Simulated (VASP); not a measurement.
# The crystal structure of NdSb

NdSb in the cubic space group Fm3̄m, with a = 6.403 Å. Cell and atoms were relaxed with r²SCAN+U in VASP.

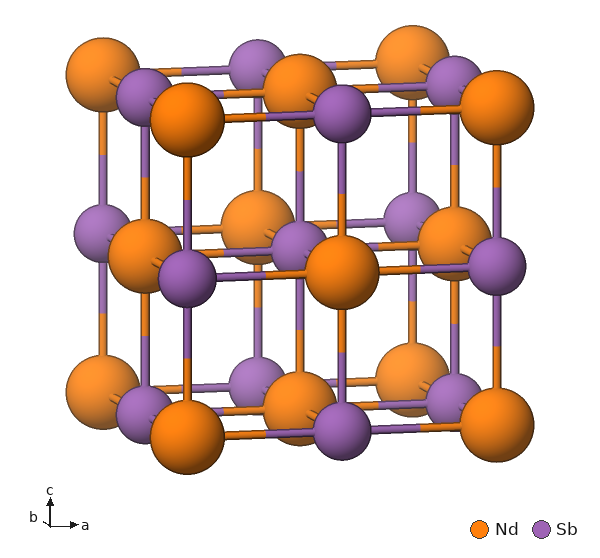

An atom on a face belongs half to this cell, one on an edge a quarter and one at a corner an eighth, since the neighbouring cells share it. That gives:

| element | place | drawn | share of each | atoms |
| --- | --- | --- | --- | --- |
| Nd | at a corner | 8 | 1/8 | 1 |
| Nd | on a face | 6 | 1/2 | 3 |
| Sb | on an edge | 12 | 1/4 | 3 |
| Sb | inside | 1 | 1 | 1 |

So the cell holds 4 Nd and 4 Sb, which is four formula units of NdSb.

Its volume is 262.51 Å³ and the atoms in it weigh 1064.01 u, so the density is 1064.01 × 1.6605 / 262.51 = 6.73 g/cm³.

The relaxed cell's volume is 3.1 % larger than the measured one.

Run time: 31 min on 4 MPI ranks of AMD EPYC 7R43 (Zen 3), shared host (VASP, cell relaxation, r2SCAN+U, spin-polarised, NdSb, 4 atoms, k-mesh 6×6×6, cutoff 440 eV).
